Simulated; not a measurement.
**Run report: TlNi2S2, single-point calculation**

TlNi2S2 (5 atoms in the cell), computed with DFT r2SCAN, scalar-relativistic, plane waves, PAW, spin-polarised.

The structure derives from an entry of the Crystallography Open Database. Figures and captions count atoms from 1; the log counts them from 0 in places.

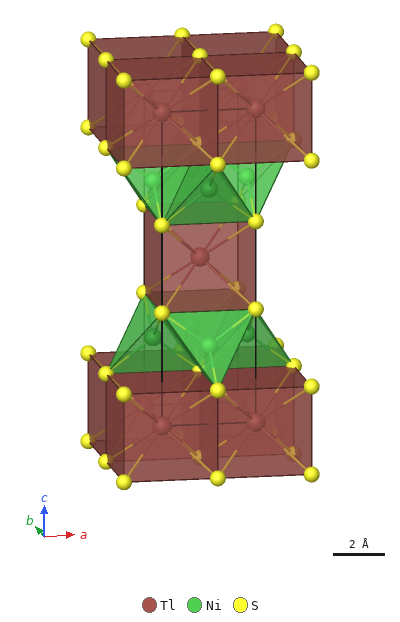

The input geometry (polyhedral view of the cell 2 times as large as that of the calculation, set on its symmetry axes, seen slightly off an axis; polyhedra are completed across the faces of the cell). An atom can appear more than once, as a periodic image.

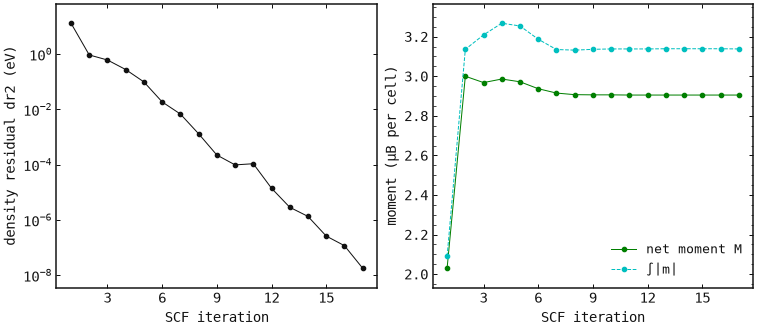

Convergence of the self-consistent field: density residual dr2 and magnetic moment against the SCF iteration. The residual falls almost steadily, with no more than small rises. The net moment goes from 2.0 to 2.9 μB per cell.

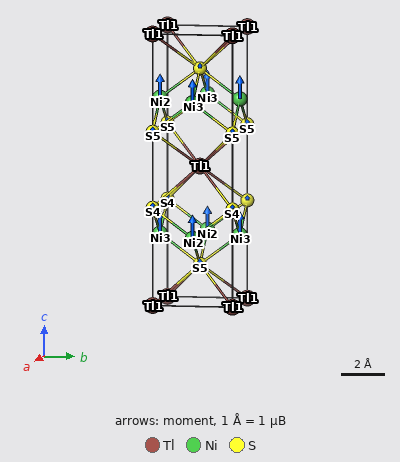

Magnetic moments of the sites as blue arrows (ball-and-stick view of the cell 2 times as large as that of the calculation, set on its symmetry axes, seen slightly off an axis; atoms are numbered from 1 in the order of the input); small moments hardly show. The run is collinear, so the axis drawn is arbitrary. Site moments: Ni2, Ni3 (1.13 μB); S4, S5 (0.25 μB). They are counted near the atoms and needn't add up to the moment of the cell.

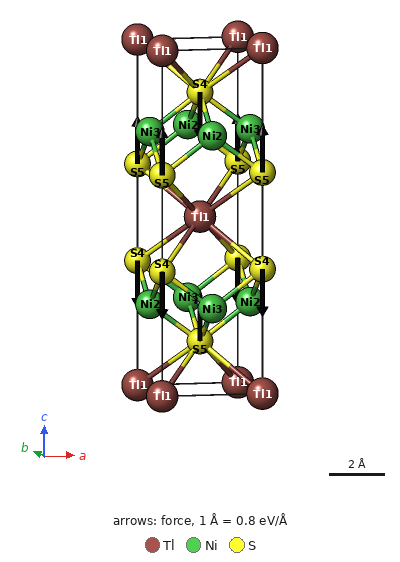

Forces on the atoms as black arrows (ball-and-stick view of the cell 2 times as large as that of the calculation, set on its symmetry axes, seen slightly off an axis; atoms are numbered from 1 in the order of the input). The largest act on S4, S5 (1.43 eV/Å). The geometry is not a stationary point of this energy.

The input that produced these results follows, with the program's output.

## The input
```yaml
crystal:
  lattice:
    - [-1.896, 1.896, 6.385]
    - [1.896, -1.896, 6.385]
    - [1.896, 1.896, -6.385]
  atoms:
    - { symbol: Tl, position: [0.0, 0.0, 0.0] }
    - { symbol: Ni, position: [0.75, 0.25, 0.5], spin: 2.0 }
    - { symbol: Ni, position: [0.25, 0.75, 0.5], spin: 2.0 }
    - { symbol: S, position: [0.36, 0.36, 0.0] }
    - { symbol: S, position: [0.64, 0.64, 0.0] }
basis:
  ecutwfc: 500
kpoints:
  mp_grid: { grid: [6, 6, 6] }
hamiltonian:
  xc: r2scan
scf:
  occupations: { method: gaussian, width: 0.1 }
  lower_state_search: "off"
output:
  forces: true
  stress: true
  eigenvalues: true
  populations: true
magnetization:
  spin_polarized: true
```

Launched with:
```bash
dft run input.yaml --threads 1 --pin off --max-ram 2560MiB --backend cpu --events-out ev --progress --plain --runs-dir out
```

## Log
```
basis.fft_grid_basis auto: the FFT boxes are laid along the combinations [[1, 0, 1], [0, 1, 1], [0, 0, 1]] of the cell's own vectors, 3.792, 3.792 and 6.925 Å long. The dense box has 30×30×54 points. Along the cell's own vectors, as sized, it would have 54×54×54, 3.24 times as many. Of the 16 symmetry operations that the crystal satisfies within crystal.symmetry.tolerance (time reversal apart; of a slab, those that keep its plane) the dense box along the cell's own vectors carries 16, and the one as laid loses 12 of those. basis.fft_grid_basis: typed keeps the cell's own vectors: state it where this run's energies or levels are differenced outside the engine with another run's, or held beside a run that keeps those vectors.
Engine: dft, aarch64-unknown-linux-gnu
Pseudopotentials: kind: paw
Pseudopotential: Tl, paw, valence charge 13, recommended cutoff 500 eV (meta_gga), Tl.paw
Pseudopotential: Ni, paw, valence charge 18, recommended cutoff 500 eV (meta_gga), Ni.paw
Pseudopotential: S, paw, valence charge 6, recommended cutoff 500 eV (meta_gga), S.paw
Functional definition: r2SCAN
  parameter k0 = 0.174
  parameter k1 = 0.065
  parameter a1 = 4.9479
  exchange = r2scan_x(k0 = k0, k1 = k1, a1 = a1)
  correlation = r2scan_c
Crystal: 5 atoms, lattice volume = 91.812 Å³
Basis set: ecut = 500 eV, 2307 PW (Γ), FFT grids on a1+a3, a2+a3, a3, exchange–correlation on 120×120×216 points (64 copies of the dense FFT grid, shifted against one another)
Bands: 39, of which v1, the nominal top of the filled ones, is band 31 counted from 1 (30 counted from 0)
Symmetry: 16 space group operations
Space group: I4/mmm (ITA 139), of the structure as read, at distance tolerance 4.5e-5 Å
Magnetic group: BNS 139.531 (UNI 1191), of the structure as read, at distance tolerance 4.5e-5 Å
k-points: 30 of 216
Non-local potential: Tl, projectors of the file, l = 0: 2, l = 1: 2, l = 2: 2, l = 3: 1
Non-local potential: Ni, projectors of the file, l = 0: 3, l = 1: 2, l = 2: 3, l = 3: 1
Non-local potential: S, projectors of the file, l = 0: 2, l = 1: 2, l = 2: 2
PAW form: soft (Blöchl's): semilocal exchange-correlation on the pseudo side does not see the compensation charge
PAW frozen core: Tl, regenerated for the run's functional (the file was generated under x = pbe(κ = 0.804, μ = 0.2195149727645171), c = pbe(β = 0.06672455060314922))
PAW frozen core: Ni, regenerated for the run's functional (the file was generated under x = pbe(κ = 0.804, μ = 0.2195149727645171), c = pbe(β = 0.06672455060314922))
PAW frozen core: S, regenerated for the run's functional (the file was generated under x = pbe(κ = 0.804, μ = 0.2195149727645171), c = pbe(β = 0.06672455060314922))
PAW one-centre angular grid: Tl, 590 points (default); XC on 160 Gauss nodes
PAW one-centre angular grid: Ni, 590 points (default); XC on 160 Gauss nodes
PAW one-centre angular grid: S, 302 points (default); XC on 160 Gauss nodes
Initial density: superposition of atomic densities (chi_scale 0.1, normalization cell, long waves kept (reshape's long-wave potential 0.17 eV rms))
Starting moments: Σ|m| = 4 μB on 2 of 5 sites
Initial wavefunctions: pseudopotential atomic-orbital guess
Functional: x = r2scan, c = r2scan; τ floored in thin density (d = 2e-4 eV/Å³)
SCF iter   1: F=-24952.844116 eV  HF=-24963.190581 eV  |F-HF|=1.03e1  |Δ(HF+E_count)|=         —  Δρ=1.40e-1 (↑2.41e-2 ↓1.40e-1)  dr2=1.31e1  dr2_τ=8.16e-2  dr2_m=4.91e0  M=2.030 μB ∫|m|=2.090 μB  β_m=0.30  ethr=3.10e-3  ⟨swp⟩=6.9  Hψ=9214  notcnv=0
preconditioner: auto → Kerker (q_TF=auto, 2.549 Å⁻¹)  [metal: Δε(μ)=0.007 eV  Ē_g=10.990 eV  σ=0.100 eV  W_gap=0.04  n_scr=32 (ndim 8)  ℏωp=26.0 eV  f_vac=0.000  D(μ)=5.21/eV (n_scr^D=50)]
spin=Collinear: Kerker preconditioning applied to the charge; magnetization (m = ρ↑ − ρ↓) channel mixes plain (no charge-response kernel on spin).
SCF iter   2: F=-24961.483306 eV  HF=-24962.264929 eV  |F-HF|=7.82e-1  |Δ(HF+E_count)|=   9.26e-1  Δρ=5.16e-2 (↑5.16e-2 ↓2.76e-2)  dr2=9.31e-1  dr2_τ=2.40e-2  dr2_m=1.15e0  M=3.000 μB ∫|m|=3.136 μB  β_m=1.13  ethr=3.10e-3  ⟨swp⟩=3.0  Hψ=5396  notcnv=0  defer=164
Mixer restart at iter 2: flushing history
spin-set hold released at iteration 2 (the charge has settled, or the pull on large starting moments outlasts its swing): the magnetisation degrees of freedom join the quasi-Newton model from the next iteration; the mixer history was flushed
SCF iter   3: F=-24962.196184 eV  HF=-24961.696399 eV  |F-HF|=5.00e-1  |Δ(HF+E_count)|=   5.69e-1  Δρ=1.65e-2 (↑1.13e-2 ↓1.65e-2)  dr2=6.11e-1  dr2_τ=2.97e-3  dr2_m=1.71e-2  M=2.968 μB ∫|m|=3.209 μB  β_m=1.20  ethr=1.53e-3  ⟨swp⟩=2.5  Hψ=5341  notcnv=0  defer=140  κ⁻¹=1.0e0(r=1)
SCF iter   4: F=-24962.370890 eV  HF=-24961.900956 eV  |F-HF|=4.70e-1  |Δ(HF+E_count)|=   2.05e-1  Δρ=8.85e-3 (↑8.85e-3 ↓8.81e-3)  dr2=2.76e-1  dr2_τ=1.18e-3  dr2_m=1.28e-3  M=2.986 μB ∫|m|=3.268 μB  β_m=1.20  ethr=1.00e-3  ⟨swp⟩=2.0  Hψ=2757  notcnv=0  defer=140  κ⁻¹=3.6e-2(r=2)
SCF iter   5: F=-24962.455983 eV  HF=-24962.358029 eV  |F-HF|=9.80e-2  |Δ(HF+E_count)|=   4.57e-1  Δρ=6.74e-3 (↑4.89e-3 ↓6.74e-3)  dr2=9.83e-2  dr2_τ=3.41e-4  dr2_m=6.22e-3  M=2.972 μB ∫|m|=3.254 μB  β_m=1.20  ethr=4.52e-4  ⟨swp⟩=2.0  Hψ=4920  notcnv=0  defer=141  κ⁻¹=1.1e-2(r=3)
SCF iter   6: F=-24962.491029 eV  HF=-24962.485207 eV  |F-HF|=5.82e-3  |Δ(HF+E_count)|=   1.27e-1  Δρ=3.20e-3 (↑3.20e-3 ↓2.71e-3)  dr2=1.86e-2  dr2_τ=1.65e-4  dr2_m=5.84e-4  M=2.937 μB ∫|m|=3.187 μB  β_m=1.20  ethr=1.61e-4  ⟨swp⟩=2.0  Hψ=4697  notcnv=0  defer=141  κ⁻¹=9.3e-4(r=4)
SCF iter   7: F=-24962.494955 eV  HF=-24962.494181 eV  |F-HF|=7.74e-4  |Δ(HF+E_count)|=   8.97e-3  Δρ=2.15e-3 (↑1.25e-3 ↓2.15e-3)  dr2=6.78e-3  dr2_τ=3.41e-5  dr2_m=4.96e-4  M=2.915 μB ∫|m|=3.135 μB  β_m=1.20  ethr=3.06e-5  ⟨swp⟩=2.6  Hψ=4668  notcnv=0  defer=138  κ⁻¹=2.2e-4(r=5)
SCF iter   8: F=-24962.496428 eV  HF=-24962.495434 eV  |F-HF|=9.94e-4  |Δ(HF+E_count)|=   1.25e-3  Δρ=7.97e-4 (↑6.30e-4 ↓7.97e-4)  dr2=1.31e-3  dr2_τ=1.01e-5  dr2_m=2.61e-5  M=2.907 μB ∫|m|=3.132 μB  β_m=1.20  ethr=1.11e-5  ⟨swp⟩=2.2  Hψ=3661  notcnv=0  defer=138  κ⁻¹=1.2e-4(r=6)
SCF iter   9: F=-24962.496956 eV  HF=-24962.496068 eV  |F-HF|=8.88e-4  |Δ(HF+E_count)|=   6.34e-4  Δρ=3.94e-4 (↑3.94e-4 ↓3.87e-4)  dr2=2.23e-4  dr2_τ=3.74e-6  dr2_m=2.66e-6  M=2.906 μB ∫|m|=3.136 μB  β_m=1.20  ethr=2.15e-6  ⟨swp⟩=2.3  Hψ=3716  notcnv=0  defer=138  κ⁻¹=2.1e-5(r=7)
SCF iter  10: F=-24962.497109 eV  HF=-24962.496867 eV  |F-HF|=2.42e-4  |Δ(HF+E_count)|=   7.99e-4  Δρ=2.69e-4 (↑2.28e-4 ↓2.69e-4)  dr2=9.80e-5  dr2_τ=1.15e-6  dr2_m=1.08e-6  M=2.906 μB ∫|m|=3.138 μB  β_m=1.20  ethr=3.66e-7  ⟨swp⟩=2.0  Hψ=4270  notcnv=0  defer=138  κ⁻¹=9.0e-6(r=8)
SCF iter  11: F=-24962.497117 eV  HF=-24962.497174 eV  |F-HF|=5.67e-5  |Δ(HF+E_count)|=   3.07e-4  Δρ=2.31e-4 (↑1.44e-4 ↓2.31e-4)  dr2=1.08e-4  dr2_τ=1.69e-7  dr2_m=1.93e-6  M=2.905 μB ∫|m|=3.138 μB  β_m=1.20  ethr=1.61e-7  ⟨swp⟩=2.0  Hψ=4042  notcnv=0  defer=138  κ⁻¹=1.9e-5(r=8)
SCF iter  12: F=-24962.497154 eV  HF=-24962.497158 eV  |F-HF|=4.31e-6  |Δ(HF+E_count)|=   1.52e-5  Δρ=6.34e-5 (↑6.20e-5 ↓6.34e-5)  dr2=1.40e-5  dr2_τ=5.77e-8  dr2_m=1.38e-7  M=2.905 μB ∫|m|=3.138 μB  β_m=1.20  ethr=1.61e-7  ⟨swp⟩=1.4  Hψ=2385  notcnv=0  defer=138  κ⁻¹=1.1e-5(r=8)
SCF iter  13: F=-24962.497161 eV  HF=-24962.497157 eV  |F-HF|=4.50e-6  |Δ(HF+E_count)|=   1.91e-6  Δρ=4.00e-5 (↑3.51e-5 ↓4.00e-5)  dr2=2.87e-6  dr2_τ=2.19e-8  dr2_m=3.06e-8  M=2.905 μB ∫|m|=3.139 μB  β_m=1.20  ethr=2.29e-8  ⟨swp⟩=2.4  Hψ=3321  notcnv=0  defer=138  κ⁻¹=4.1e-6(r=8)
SCF iter  14: F=-24962.497162 eV  HF=-24962.497160 eV  |F-HF|=2.29e-6  |Δ(HF+E_count)|=   3.06e-6  Δρ=2.43e-5 (↑2.29e-5 ↓2.43e-5)  dr2=1.34e-6  dr2_τ=1.10e-8  dr2_m=1.97e-8  M=2.905 μB ∫|m|=3.139 μB  β_m=1.20  ethr=4.71e-9  ⟨swp⟩=2.0  Hψ=3637  notcnv=0  defer=138  κ⁻¹=2.2e-5(r=8)
SCF iter  15: F=-24962.497162 eV  HF=-24962.497162 eV  |F-HF|=7.99e-7  |Δ(HF+E_count)|=   1.97e-6  Δρ=1.04e-5 (↑9.64e-6 ↓1.04e-5)  dr2=2.61e-7  dr2_τ=2.99e-9  dr2_m=1.81e-8  M=2.905 μB ∫|m|=3.139 μB  β_m=1.20  ethr=2.19e-9  ⟨swp⟩=2.0  Hψ=4034  notcnv=0  defer=138  κ⁻¹=1.2e-5(r=8)
SCF iter  16: F=-24962.497162 eV  HF=-24962.497162 eV  |F-HF|=3.96e-7  |Δ(HF+E_count)|=   4.76e-7  Δρ=7.62e-6 (↑5.88e-6 ↓7.62e-6)  dr2=1.17e-7  dr2_τ=1.12e-9  dr2_m=5.09e-9  M=2.905 μB ∫|m|=3.139 μB  β_m=1.20  ethr=1.64e-10  ⟨swp⟩=10.1  Hψ=10869  notcnv=0  κ⁻¹=2.3e-5(r=8)
SCF iter  17: F=-24962.497163 eV  HF=-24962.497163 eV  |F-HF|=9.02e-10  |Δ(HF+E_count)|=   4.73e-7  Δρ=2.95e-6 (↑2.39e-6 ↓2.95e-6)  dr2=1.79e-8  dr2_τ=1.36e-10  dr2_m=5.85e-10  M=2.905 μB ∫|m|=3.138 μB  ethr=1.64e-10  ⟨swp⟩=5.1  Hψ=9345  notcnv=0
SCF 1 converged in 17 iterations: F = -24962.497163 eV  dr2 = 1.79e-8
  greatest PAW one-centre occupation: 1.003 electrons in one spin orbital (limit 2), on the Ni atom at site 2 (counted from 0), in its partial waves of l = 1
this state was not tested for a lower state beside it, because the mixer in use, unlike msr1, does not test its closes by its own steps (another_mixer; see scf.mixing.algorithm and scf.lower_state_search)
SCF converged after 17 iterations
Magnetization: 2.9051 μB (31.9525 up, 29.0475 down)
Absolute magnetization: 3.1387 μB (∫|ρ↑−ρ↓|, with the PAW one-centre terms)
Spin contamination: 0.0344 ħ² per cell (⟨S²⟩ above its minimum at these occupations)
Per-site moments (μB) at R_I (Å): [(0.030017147523846467, 1.3293679451364284), (1.1344188727011781, 0.9733599925010078), (1.1344188727011781, 0.9733599925010078), (0.2540847093463494, 0.973359992501008), (0.2540847093463492, 0.9733599925010078)]
Free energy (F): -24962.497163 eV
Harris-Foulkes:  -24962.497163 eV  (|F-HF|=9.02e-10)
Internal energy: -24962.483410 eV  (E = F + TS)
E sigma→0 (E₀):  -24962.490286 eV
Entropy (-TS):   -0.013753 eV (-2.751 meV/atom)
Fermi energy:    10.242344 eV
--- Per-component energies (eV) ---
  E_band       = -864.092726
  E_kinetic    = 1106.657139
  E_local      = -11956.920050  (includes V_loc(G=0)·N_el)
  E_nonlocal   = 1668.272283
  E_hartree    = 5139.822419
  E_xc         = -557.406109
  E_vxc        = -574.876309  (∫ρ·V_xc dr)
  E_paw        = -14706.367925  (= ΣΔE_a)
  E_vpaw       = -1424.092083  (= ΣTr[D̂ρ^β])
  E_aug_tail   = 0.000497  (compensation charges beyond the density's cutoff)
  E_vtau       = 37.226334  (kinetic-family band-sum trace: ∫τ·v_τ [+ j·A + Jᵃ·Aᵃ] dr)
  E_ewald      = -5656.761754
  E_core_change = 0.220090  (= ΣΔE_core)
  E_smearing   = -0.013753  (= −TS)
  E_closure    = -0.000000  (closes the sum)
  Σ components = -24962.497163   (vs F -24962.497163, Δ=0.00e0)
--- Forces (eV/Å), atoms counted from 1 ---
  atom   1  Tl    -0.00000000     0.00000000     0.00000000
  atom   2  Ni     0.00000000     0.00000000     0.00000000
  atom   3  Ni     0.00000000    -0.00000000     0.00000000
  atom   4  S      0.00000000    -0.00000000    -1.42679059
  atom   5  S      0.00000000    -0.00000000     1.42679059
  max |Σ_I F_I| component: 6.66e-16 eV/Å
--- Stress (GPa, compression-positive) ---
       -4.301382       0.000000       0.000000
        0.000000      -4.301382       0.000000
       -0.000000       0.000000      -2.303327
  P = ⅓ Tr σ = -3.6354 GPa (-36.354 kbar)
--- Band table (eV; the first three rows and the last of 60) ---
  k-point 0 ↑: bands = ["-97.7511", "-97.7434", "-56.7770", "-56.7770", "-56.7323", "-56.7323", "-56.4891", "-56.4800", "-4.7879", "-3.7567", "-1.5853", "-1.4801", "-1.3664", "-1.3664", "-1.3158", "2.6605", "5.0810", "5.3169", "5.3169", "6.1449", "6.1937", "6.2662", "6.2662", "7.8210", "7.9953", "8.2301", "8.2562", "8.5116", "8.5116", "9.8131", "9.8131", "9.9021", "12.4488", "14.9821", "15.0393", "15.5428", "16.3925", "16.3925", "17.3800"]
  k-point 1 ↑: bands = ["-97.7501", "-97.7443", "-56.7782", "-56.7649", "-56.7448", "-56.7314", "-56.4880", "-56.4811", "-4.5162", "-3.7191", "-1.5057", "-1.4358", "-1.3946", "-1.3600", "-1.3145", "3.0862", "4.4551", "5.2109", "5.3628", "5.6297", "6.1032", "6.2981", "6.7394", "7.6954", "7.7050", "7.8706", "7.8846", "8.0322", "8.7096", "9.1687", "9.8435", "10.3652", "13.8231", "13.8327", "14.9913", "15.8495", "16.3019", "16.5473", "17.3746"]
  k-point 2 ↑: bands = ["-97.7482", "-97.7463", "-56.7807", "-56.7696", "-56.7406", "-56.7294", "-56.4856", "-56.4833", "-3.9808", "-3.5817", "-1.4534", "-1.4068", "-1.3626", "-1.3503", "-1.3299", "3.4945", "4.5733", "4.8322", "5.3372", "5.6066", "6.2177", "6.2438", "7.1601", "7.1932", "7.2072", "7.3833", "7.7800", "7.8617", "8.2785", "8.7516", "9.0588", "9.1041", "13.6682", "13.8358", "13.9073", "15.1313", "16.1015", "16.7910", "17.2657"]
  k-point 29 ↓: bands = ["-95.9214", "-95.9128", "-54.9143", "-54.9143", "-54.8645", "-54.8645", "-54.8307", "-54.8204", "-4.2088", "-3.6691", "-1.5698", "-1.4542", "-1.3500", "-1.3500", "-1.2981", "3.2097", "4.9708", "6.2425", "6.2425", "6.5253", "6.5253", "7.2932", "8.0310", "9.1027", "9.2828", "9.3026", "9.7893", "9.7893", "10.0051", "10.6837", "11.4086", "11.4086", "11.9236", "15.1989", "15.2203", "15.2203", "15.3254", "16.0891", "18.4331"]
--- Löwdin populations: 5 sites ---
  site symbol       q [e]    m [muB]
     0     Tl     12.8888     0.0227
     1     Ni     17.3300     1.0476
     2     Ni     17.3300     1.0476
     3      S      6.4761     0.4318
     4      S      6.4761     0.4318
  spilling = 0.008180 (of n_electrons = 61.000000)
```

## File populations.tsv
```
# site	symbol	l	j	q_up	q_dn
# orbitals = lowdin
# n_electrons = 61.000000
# spilling = 0.008180
0	Tl	0_6S	-	0.943743	0.919931
0	Tl	1_6P	-	0.515705	0.518231
0	Tl	2_5D	-	4.996289	4.994920
1	Ni	0_3S	-	0.998071	0.998116
1	Ni	0_4S	-	0.280928	0.296609
1	Ni	1_3P	-	2.998929	2.998543
1	Ni	2_3D	-	4.910864	3.847945
2	Ni	0_3S	-	0.998071	0.998116
2	Ni	0_4S	-	0.280928	0.296609
2	Ni	1_3P	-	2.998929	2.998543
2	Ni	2_3D	-	4.910864	3.847945
3	S	0_3S	-	0.895367	0.881921
3	S	1_3P	-	2.558583	2.140229
4	S	0_3S	-	0.895367	0.881921
4	S	1_3P	-	2.558583	2.140229
```

## Summary

| quantity | value |
| --- | --- |
| outcome | converged |
| space group (tolerance 0.01 Å) | I4/mmm (139) |
| electrons treated | 61 |
| free energy | −24962.4972 eV |
| Fermi energy | 10.242 eV |
| gap on the k-point mesh | none (metallic) |
| net moment of the cell | 2.91 μB |
| integrated absolute moment | 3.14 μB |
| pressure | −3.64 GPa |
| largest force (length of the vector) | 1.427 eV/Å |
| hardware | 1 thread of Arm Neoverse V1, 24 GiB of memory available, shared host |
| wall time | 70 s |
| peak memory | 0.71 GiB |

## Notes

The electronic state found may not be the lowest one. Warnings of the run: the state was not tested for a lower one. Spin–orbit coupling is left out, which matters for Tl.
